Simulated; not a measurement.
# CrAgO2: parallel and opposed starts

Wanted: the moments of CrAgO2 and the energy of each order that was tried.

Main program and level: unnamed code; PBEsol with U = 3.5 eV on Cr d; plane-wave spin-polarised DFT, collinear, PAW, self-consistent single point; PAW set soft_1.

## Step 1: The structure

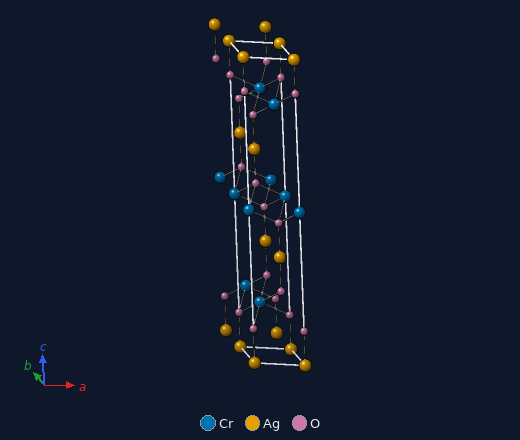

Start, viewed slightly off an axis; chromium blue, silver orange, oxygen pink. 1×2×1 cells are drawn. This picture shows the conventional cell, with its axes. Some periodic images of atoms are drawn too.

## Step 2: Start 1: ferro +

A self-consistent run from these starting moments shows which magnetic state they lead to.

All moments start parallel, the simplest order.

input.yaml

```yaml
crystal:
  lattice:
    - [1.4925, 0.8616952768, 6.17]
    - [-1.4925, 0.8616952768, 6.17]
    - [0.0, -1.7233905535, 6.17]
  atoms:
    - { symbol: Cr, position: [0.5, 0.5, 0.5], spin: 3.0 }
    - { symbol: Ag, position: [0.0, 0.0, 0.0] }
    - { symbol: O, position: [0.1119, 0.1119, 0.1119] }
    - { symbol: O, position: [0.8881, 0.8881, 0.8881] }
magnetization:
  spin_polarized: true
kpoints:
  mp_grid: { grid: [10, 10, 10] }
hamiltonian:
  xc: pbesol
  hubbard:
    sites: [{ species: Cr, l: d, u_eff: 3.5 }]
    projectors: ortho-atomic
  pseudopotentials: { kind: paw, paw: { folder: soft_1 }, xc_functional: pbe }
scf:
  occupations: { method: fermi_dirac, width: 0.05 }
checkpoint:
  write: ground.run
  compress: false
  write_wavefunctions: false
  write_every: 100000
output:
  write_density: true
  write_potential: true
  elf: true
  volumetric_format: npy
```

The run is started by

```
$ dft run input.yaml --threads 4 --pin off --max-ram 8192MiB --backend cpu --events-out ev --progress --plain --runs-dir out
```

Numbers of over 12 decimals in the logs are rounded to 6 here.

The program printed:

```text
basis.fft_grid_basis auto: the FFT boxes are laid along the combinations [[1, -1, 0], [0, 1, 0], [0, -1, 1]] of the cell's own vectors, 2.985, 6.406 and 2.985 Å long. The dense box has 20×45×20 points. Along the cell's own vectors, as sized, it would have 45×45×45, 5.06 times as many. Of the 12 symmetry operations that the crystal satisfies within crystal.symmetry.tolerance (time reversal apart; of a slab, those that [...]
Engine: dft, aarch64-unknown-linux-gnu
Pseudopotentials: kind: paw
Pseudopotential: Cr, paw, valence charge 14, recommended cutoff 420 eV (normal), soft_1/Cr.paw
Pseudopotential: Ag, paw, valence charge 19, recommended cutoff 420 eV (normal), soft_1/Ag.paw
Pseudopotential: O, paw, valence charge 6, recommended cutoff 420 eV (normal), soft_1/O.paw
Functional definition: PBEsol
  exchange = pbesol_x
  correlation = pbesol_c
Crystal: 4 atoms, lattice volume = 47.611 Å³
Basis set: ecut = 420 eV, 915 PW (Γ), FFT grids on a1−a2, a2, −a2+a3
Bands: 29, of which v1, the nominal top of the filled ones, is band 23 counted from 1 (22 counted from 0)
Symmetry: 12 space group operations
Space group: R-3m (ITA 166), of the structure as read, at distance tolerance 3.6e-5 Å
Magnetic group: BNS 166.97 (UNI 1327), of the structure as read, at distance tolerance 3.6e-5 Å
k-points: 116 of 1000
Non-local potential: Cr, projectors of the file, l = 0: 3, l = 1: 2, l = 2: 3, l = 3: 1
Non-local potential: Ag, projectors of the file, l = 0: 3, l = 1: 2, l = 2: 2, l = 3: 1
Non-local potential: O, projectors of the file, l = 0: 2, l = 1: 2, l = 2: 1
PAW form: soft (Blöchl's): semilocal exchange-correlation on the pseudo side does not see the compensation charge
PAW frozen core: Cr, regenerated for the run's functional, and the local potential with it (the file was generated under x = pbe(κ = 0.804, μ = 0.219515), c = pbe(β = 0.066725))
PAW frozen core: Ag, regenerated for the run's functional, and the local potential with it (the file was generated under x = pbe(κ = 0.804, μ = 0.219515), c = pbe(β = 0.066725))
PAW frozen core: O, regenerated for the run's functional, and the local potential with it (the file was generated under x = pbe(κ = 0.804, μ = 0.219515), c = pbe(β = 0.066725))
PAW one-centre angular grid: Cr, 590 points (default); XC on 64 Gauss nodes
PAW one-centre angular grid: Ag, 590 points (default); XC on 64 Gauss nodes
PAW one-centre angular grid: O, 110 points (default); XC on 64 Gauss nodes
Initial density: superposition of atomic densities (chi_scale 0.1, normalization cell, long waves kept (reshape's long-wave potential 0.55 eV rms))
Starting moments: Σ|m| = 3 μB on 1 of 4 sites
Initial wavefunctions: pseudopotential atomic-orbital guess
Functional: x = pbesol(κ = 0.804, μ = 0.123457), c = pbesol(β = 0.046)
SCF iter   1: F=—  HF=-11990.405218 eV  |F-HF|=—  |Δ(HF+E_count)|=         —  Δρ=5.32e-2 (↑5.32e-2 ↓3.14e-2)  dr2=2.83e0  dr2_m=3.21e-1  M=2.980 μB ∫|m|=3.363 μB  β_m=1.00  ethr=3.10e-3  ⟨swp⟩=5.2  Hψ=23273  notcnv=0
preconditioner: auto → Kerker (q_TF=auto, 2.703 Å⁻¹)  [metal: Δε(μ)=0.048 eV  Ē_g=11.252 eV  σ=0.050 eV  W_gap=0.22  n_scr=16 (ndim 8)  ℏωp=29.0 eV  f_vac=0.000  D(μ)=0.53/eV (n_scr^D=2)]
spin=Collinear: Kerker preconditioning applied to the charge; magnetization (m = ρ↑ − ρ↓) channel mixes plain (no charge-response kernel on spin).
SCF iter   2: F=—  HF=-11990.995892 eV  |F-HF|=—  |Δ(HF+E_count)|=   5.91e-1  Δρ=2.24e-2 (↑2.24e-2 ↓2.24e-2)  dr2=1.24e0  dr2_m=9.24e-3  M=3.000 μB ∫|m|=3.430 μB  β_m=1.00  ethr=3.10e-3  ⟨swp⟩=2.0  Hψ=9896  notcnv=0  defer=155
preconditioner: auto → none  [insulator: Δε(μ)=0.555 eV  Ē_g=11.216 eV  σ=0.050 eV  W_gap=0.98  n_scr=16 (ndim 8)  ℏωp=29.0 eV  f_vac=0.000  D(μ)=0.00/eV (n_scr^D=0)  ε∞_Penn≈7.7]
SCF iter   3: F=—  HF=-11991.109381 eV  |F-HF|=—  |Δ(HF+E_count)|=   1.13e-1  Δρ=1.12e-2 (↑1.12e-2 ↓6.73e-3)  dr2=1.00e-1  dr2_m=9.76e-3  M=3.000 μB ∫|m|=3.455 μB  β_m=1.00  ethr=2.76e-3  ⟨swp⟩=2.1  Hψ=9185  notcnv=0  defer=168
SCF iter   4: F=—  HF=-11991.222042 eV  |F-HF|=—  |Δ(HF+E_count)|=   1.13e-1  Δρ=6.81e-3 (↑6.81e-3 ↓4.01e-3)  dr2=4.32e-2  dr2_m=2.06e-3  M=3.000 μB ∫|m|=3.397 μB  β_m=0.30  ethr=2.23e-4  ⟨swp⟩=2.5  Hψ=14238  notcnv=0  defer=232
SCF iter   5: F=—  HF=-11991.305238 eV  |F-HF|=—  |Δ(HF+E_count)|=   8.32e-2  Δρ=3.94e-3 (↑3.94e-3 ↓1.86e-3)  dr2=7.76e-3  dr2_m=2.01e-3  M=3.000 μB ∫|m|=3.374 μB  β_m=0.30  ethr=9.59e-5  ⟨swp⟩=2.3  Hψ=10573  notcnv=0  defer=232
Mixer restart at iter 5: flushing history
spin-set hold released at iteration 5 (site moments contracting): the magnetisation degrees of freedom join the quasi-Newton model from the next iteration; the mixer history was flushed
SCF iter   6: F=—  HF=-11991.350645 eV  |F-HF|=—  |Δ(HF+E_count)|=   4.54e-2  Δρ=2.76e-3 (↑2.76e-3 ↓2.24e-3)  dr2=1.12e-3  dr2_m=2.10e-3  M=3.000 μB ∫|m|=3.351 μB  β_m=0.64  ethr=1.72e-5  ⟨swp⟩=2.0  Hψ=10553  notcnv=0  defer=232
SCF iter   7: F=—  HF=-11991.415443 eV  |F-HF|=—  |Δ(HF+E_count)|=   6.48e-2  Δρ=6.59e-3 (↑6.59e-3 ↓3.12e-3)  dr2=4.01e-2  dr2_m=2.21e-3  M=3.000 μB ∫|m|=3.271 μB  β_m=0.50  ethr=2.49e-6  ⟨swp⟩=2.9  Hψ=14278  notcnv=0  defer=232
SCF iter   8: F=—  HF=-11991.408371 eV  |F-HF|=—  |Δ(HF+E_count)|=   7.07e-3  Δρ=2.03e-3 (↑9.70e-4 ↓2.03e-3)  dr2=9.20e-4  dr2_m=9.00e-4  M=3.000 μB ∫|m|=3.262 μB  β_m=0.61  ethr=2.49e-6  ⟨swp⟩=2.2  Hψ=14807  notcnv=0  defer=250
SCF iter   9: F=—  HF=-11991.409549 eV  |F-HF|=—  |Δ(HF+E_count)|=   1.18e-3  Δρ=2.23e-3 (↑2.23e-3 ↓4.87e-4)  dr2=3.36e-3  dr2_m=6.35e-4  M=3.000 μB ∫|m|=3.244 μB  β_m=0.54  ethr=2.04e-6  ⟨swp⟩=2.0  Hψ=12557  notcnv=0  defer=250
SCF iter  10: F=—  HF=-11991.409255 eV  |F-HF|=—  |Δ(HF+E_count)|=   2.95e-4  Δρ=4.98e-4 (↑3.79e-4 ↓4.98e-4)  dr2=2.60e-4  dr2_m=2.53e-5  M=3.000 μB ∫|m|=3.232 μB  β_m=0.46  ethr=2.04e-6  ⟨swp⟩=2.0  Hψ=12481  notcnv=0  defer=250
SCF iter  11: F=—  HF=-11991.409202 eV  |F-HF|=—  |Δ(HF+E_count)|=   5.26e-5  Δρ=1.33e-4 (↑1.33e-4 ↓9.06e-5)  dr2=1.99e-6  dr2_m=4.58e-6  M=3.000 μB ∫|m|=3.228 μB  β_m=0.56  ethr=5.78e-7  ⟨swp⟩=2.1  Hψ=9629  notcnv=0  defer=250
SCF iter  12: F=—  HF=-11991.409204 eV  |F-HF|=—  |Δ(HF+E_count)|=   2.06e-6  Δρ=6.24e-5 (↑6.24e-5 ↓5.33e-5)  dr2=4.85e-7  dr2_m=1.29e-6  M=3.000 μB ∫|m|=3.228 μB  β_m=0.78  ethr=4.41e-9  ⟨swp⟩=2.1  Hψ=9834  notcnv=0  defer=250
SCF iter  13: F=-11991.409205 eV  HF=-11991.409205 eV  |F-HF|=3.26e-9  |Δ(HF+E_count)|=   9.10e-7  Δρ=8.36e-6 (↑8.36e-6 ↓5.78e-6)  dr2=7.95e-9  dr2_m=1.98e-8  M=3.000 μB ∫|m|=3.228 μB  ethr=2.22e-10  ⟨swp⟩=5.1  Hψ=22030  notcnv=0
SCF 1 converged in 13 iterations: F = -11991.409205 eV  dr2 = 7.95e-9
  greatest PAW one-centre occupation: 1.001 electrons in one spin orbital (limit 2), on the Ag atom at site 1 (counted from 0), in its partial waves of l = 0
SCF converged after 13 iterations
Magnetization: 3.0000 μB (24.0000 up, 21.0000 down)
Absolute magnetization: 3.2311 μB (∫|ρ↑−ρ↓|, with the PAW one-centre terms)
Spin contamination: 0.0378 ħ² per cell (⟨S²⟩ above its minimum at these occupations)
Per-site moments (μB) at R_I (Å): [(2.490741, 0.824765), (0.00197983, 0.854398), (-0.044400, 0.824765), (-0.044400, 0.824765)]
Free energy (F): -11991.409205 eV
Harris-Foulkes:  -11991.409205 eV  (|F-HF|=3.26e-9)
Internal energy: -11991.409205 eV  (E = F + TS)
E sigma→0 (E₀):  -11991.409205 eV
Fermi energy:    12.866124 eV
--- Per-component energies (eV) ---
  E_band       = -520.129367
  E_kinetic    = 1101.124076
  E_local      = -4413.706346  (includes V_loc(G=0)·N_el)
  E_nonlocal   = 188.653337
  E_hartree    = 1995.037814
  E_xc         = -411.828322
  E_vxc        = -525.817197  (∫ρ·V_xc dr)
  E_hubbard    = 1.892921  (on-site DFT+U / exact-exchange correction)
  E_vhub       = -3.881198  (the Hubbard potential's part of the band-sum identity)
  E_paw        = -5393.870795  (= ΣΔE_a)
  E_vpaw       = -856.577197  (= ΣTr[D̂ρ^β])
  E_aug_tail   = 0.002631  (compensation charges beyond the density's cutoff)
  E_ewald      = -5059.267837
  E_core_change = 0.553316  (= ΣΔE_core)
  E_smearing   = -0.000000  (= −TS)
  E_closure    = 0.000000  (closes the sum)
  Σ components = -11991.409205   (vs F -11991.409205, Δ=0.00e0)
--- Band table (eV; the first three rows and the last of 232) ---
  k-point 0 ↑: bands = [... 19 lower, 10.1399, 10.1399, 10.3113, 10.3113, 10.5256, 14.1286, 15.7116, 15.7116, ... 2 higher]
  k-point 1 ↑: bands = [... 19 lower, 9.5996, 9.6299, 10.5022, 10.6509, 10.7908, 14.2938, 15.4258, 15.6629, ... 2 higher]
  k-point 2 ↑: bands = [... 19 lower, 9.3329, 9.7654, 10.5972, 10.8686, 11.1299, 14.4814, 15.0920, 15.5672, ... 2 higher]
  k-point 115 ↓: bands = [... 19 lower, 10.9268, 10.9268, 15.2335, 15.8363, 15.8363, 16.4238, 17.3726, 17.3726, ... 2 higher]
Occupation matrices written to <dir>
```

The job ended after 7.1 s (4 threads of Arm Neoverse V1, shared host; peak memory 0.54 GiB; 27 s of CPU time).

In the SCF lines HF is the Harris–Foulkes energy and dr2 the Hartree energy of the density residual, in eV; the loop may stop once dr2 is under the threshold and the program's other checks hold. Hψ counts applications of the Hamiltonian.

Site moment by atom:

| atom | site moment (μB) |
| --- | --- |
| Cr1 | 2.49 |
| Ag2 | 0.00 |
| O3 | -0.04 |
| O4 | -0.04 |

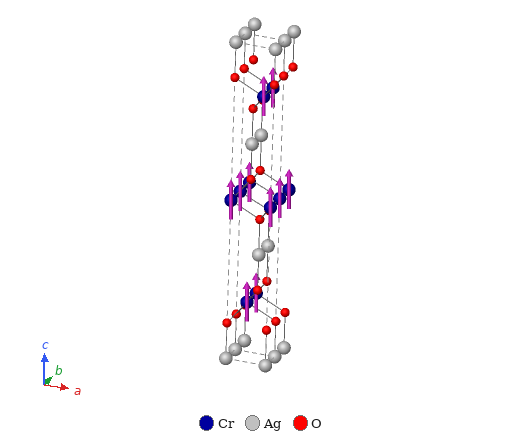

Site moment as arrows, the longest 2.49 μB. Up and down stand for the sign. Arrows give size and sign along the axis of quantisation, drawn up and down the page. 1×2×1 conventional cells are drawn. Some periodic images of atoms are drawn too.

The run ends ferromagnetic, with moments up to 2.49 μB.

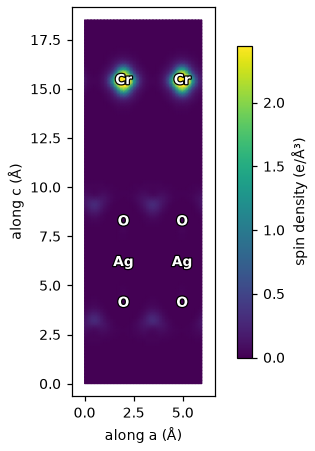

Spin density in the ac plane of the conventional cell at fractional y = 0.333, with atoms of Cr and Ag and O within 0.2 Å of it.

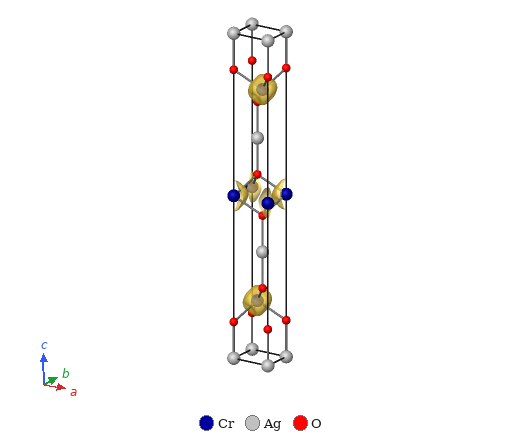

Surface of spin density = 0.34 e/Å³, which holds about 70 % of the integral of its size.

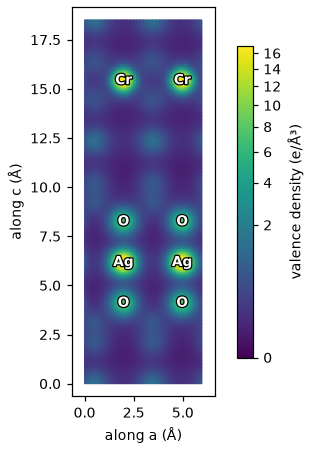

Valence density in the ac plane of the conventional cell at fractional y = 0.333, with atoms of Cr and Ag and O within 0.2 Å of it. It is the smooth field of the valence electrons, not physical close to the nuclei. The colour scale is stretched toward low values.

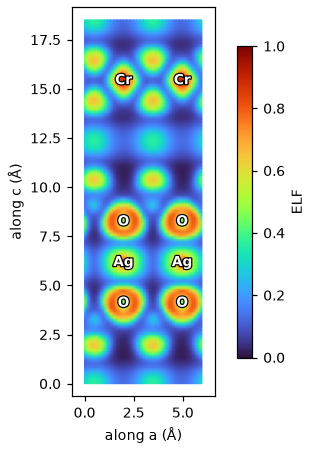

ELF in the ac plane of the conventional cell at fractional y = 0.333, with atoms of Cr and Ag and O within 0.2 Å of it. It is the smooth field of the valence electrons, not physical close to the nuclei.

## Step 3: Start 2: antiferro q=(0,0,1/2) +−

Wavevectors q are in fractions of the reciprocal vectors of the first cell as typed.

Now an order with opposed moments, at the same cutoff and smearing.

To compare like with like, the orbital state of the lowest run so far is carried over.

This order needs a doubled cell of 8 atoms.

input.yaml

```yaml
crystal:
  lattice:
    - [1.4925, 0.8616952768, 6.17]
    - [-1.4925, 0.8616952768, 6.17]
    - [0.0, -3.446781107, 12.34]
  atoms:
    - { symbol: Cr, position: [0.5, 0.5, 0.25], spin: 3.0 }
    - { symbol: Cr, position: [0.5, 0.5, 0.75], spin: -3.0 }
    - { symbol: Ag, position: [0.0, 0.0, 0.0] }
    - { symbol: Ag, position: [0.0, 0.0, 0.5] }
    - { symbol: O, position: [0.1119, 0.1119, 0.05595] }
    - { symbol: O, position: [0.1119, 0.1119, 0.55595] }
    - { symbol: O, position: [0.8881, 0.8881, 0.44405] }
    - { symbol: O, position: [0.8881, 0.8881, 0.94405] }
magnetization:
  spin_polarized: true
kpoints:
  mp_grid: { grid: [10, 10, 5] }
hamiltonian:
  xc: pbesol
  hubbard:
    occupation_matrices:
      a0_more:
        matrix:
          - [0.9852, 0.0, 0.0, 0.0, 0.0]
          - [0.0, 0.5881, 0.0, 0.0, -0.3046]
          - [0.0, 0.0, 0.5881, -0.3046, 0.0]
          - [0.0, 0.0, -0.3046, 0.7532, 0.0]
          - [0.0, -0.3046, 0.0, 0.0, 0.7532]
      a0_less:
        matrix:
          - [0.0699, 0.0, 0.0, 0.0, 0.0]
          - [0.0, 0.1739, 0.0, 0.0, 0.075]
          - [0.0, 0.0, 0.1739, 0.075, 0.0]
          - [0.0, 0.0, 0.075, 0.1479, 0.0]
          - [0.0, 0.075, 0.0, 0.0, 0.1479]
    sites:
      - { site: 0, l: d, u_eff: 3.5, starting_ns: [{ spin: up, occupation_matrix: a0_more }, { spin: down, occupation_matrix: a0_less }] }
      - { site: 1, l: d, u_eff: 3.5, starting_ns: [{ spin: up, occupation_matrix: a0_less }, { spin: down, occupation_matrix: a0_more }] }
    projectors: ortho-atomic
  pseudopotentials: { kind: paw, paw: { folder: soft_1 }, xc_functional: pbe }
scf:
  occupations: { method: fermi_dirac, width: 0.05 }
  lower_state_search: "off"
checkpoint:
  write: ground.run
  compress: false
  write_wavefunctions: false
  write_every: 100000
```

The program printed:

```text
[...]
Crystal: 8 atoms, lattice volume = 95.221 Å³
Basis set: ecut = 420 eV, 1851 PW (Γ), FFT grids on a1−a2, a2, −a1−a2+a3
Bands: 58, of which v1, the nominal top of the filled ones, is band 45 counted from 1 (44 counted from 0)
Symmetry: 4 space group operations
[...]
k-points: 141 of 500
[...]
Starting moments: Σ|m| = 6 μB on 2 of 8 sites
Starting magnetic order: antiferromagnet; a translation exchanges its spin sublattices: spin-degenerate at every k-point
[...]
SCF iter   1: F=—  HF=-23982.661318 eV  |F-HF|=—  |Δ(HF+E_count)|=         —  Δρ=4.96e-2 (↑4.96e-2 ↓4.96e-2)  dr2=7.02e0  dr2_m=8.67e-1  M=0.000 μB ∫|m|=6.019 μB  β_m=0.30  ethr=3.10e-3  ⟨swp⟩=4.6  Hψ=24480  notcnv=0  defer=233
[...]
spin=Collinear: Resta preconditioning applied to the charge; magnetization (m = ρ↑ − ρ↓) channel mixes plain (no charge-response kernel on spin).
SCF iter   2: F=—  HF=-23982.454741 eV  |F-HF|=—  |Δ(HF+E_count)|=   2.07e-1  Δρ=2.92e-2 (↑2.92e-2 ↓2.92e-2)  dr2=1.92e0  dr2_m=3.44e-1  M=0.000 μB ∫|m|=6.208 μB  β_m=1.00  ethr=3.10e-3  ⟨swp⟩=2.0  Hψ=11286  notcnv=0  defer=414
[...]
SCF iter  14: F=-23982.808387 eV  HF=-23982.808387 eV  |F-HF|=8.54e-8  |Δ(HF+E_count)|=   1.76e-8  Δρ=4.84e-6 (↑4.84e-6 ↓4.84e-6)  dr2=8.75e-8  dr2_m=2.34e-9  M=0.000 μB ∫|m|=6.308 μB  ethr=9.66e-12  ⟨swp⟩=1.0  Hψ=22417  notcnv=0
SCF 1 converged in 14 iterations: F = -23982.808387 eV  dr2 = 8.75e-8
[...]
SCF converged after 14 iterations
an eigenvalue changed by more than its tolerance at an iteration that met the thresholds in force, so the SCF went on 2 times, its first undamped step at iteration 13: the last check found none over its tolerance
Magnetization: 0.0000 μB (45.0000 up, 45.0000 down)
Absolute magnetization: 6.3313 μB (∫|ρ↑−ρ↓|, with the PAW one-centre terms)
[...]
Per-site moments (μB) at R_I (Å): [(2.458672, 0.824765), (-2.458672, 0.824765), (-5.9616828633463074e-18, 0.854398), (7.239779913163581e-18, 0.854398), (-0.016360, 0.824765), (0.016360, 0.824765), (-0.016360, 0.824765), (0.016360, 0.824765)]
Free energy (F): -23982.808387 eV
[...]
Internal energy: -23982.808387 eV  (E = F + TS)
E sigma→0 (E₀):  -23982.808387 eV
Fermi energy:    12.883046 eV
[...]
--- Specified on-site occupations, and those of the state reported ---
  electrons in the specified blocks: 8.7626 specified, 8.7597 found
  site 1 (l=d) ↓: largest change of an orbital's occupation 0.0192; electrons 3.6678 specified, 3.6487 found; spectral distance 0.0138
  site 0 (l=d) ↑: largest change of an orbital's occupation 0.0192; electrons 3.6678 specified, 3.6487 found; spectral distance 0.0138
[...]
Occupation matrices written to <dir>
```

Wall time 21 s (4 threads); peak memory 1.3 GiB; 81 s of CPU time.

Site moment by atom:

| atom | site moment (μB) |
| --- | --- |
| Cr1 | 2.46 |
| Cr2 | -2.46 |
| Ag3 | 0.00 |
| Ag4 | 0.00 |
| O5 | -0.02 |
| O6 | 0.02 |
| O7 | -0.02 |
| O8 | 0.02 |

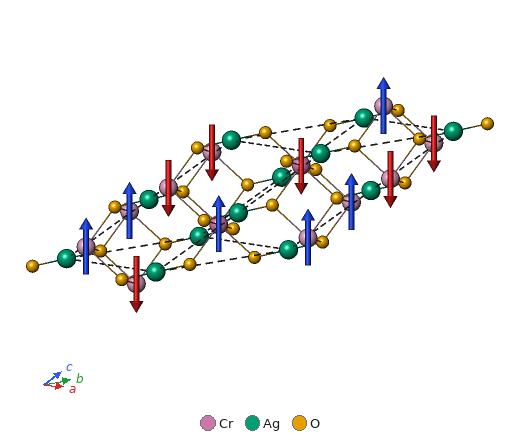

Site moment as arrows, the longest 2.46 μB. Up and down stand for the sign. Arrows give size and sign along the axis of quantisation, drawn up and down the page. The two directions have two colours. Some periodic images of atoms are drawn too.

The run ends antiferromagnetic, with moments up to 2.46 μB, 1.25 meV an atom above the first run in free energy.

(Continued in part 2 of 2.)

[Logs and program files are shortened in this print: banners, set-up blocks, solver, clock and traceback lines can be left out without a mark of their own.]

[Logs are printed without paths, hosts, clocks, repeated set-up lines and the standing remarks that a program may print on its own settings, such as how far it seeks lower states.]

[Hosts, paths, dates, database ids (printed as entryN), source tags and the programs' standing remarks are cut or masked in the printed files.]

[Where a cell is said to come from a database of computed structures, the database is the Materials Project.]
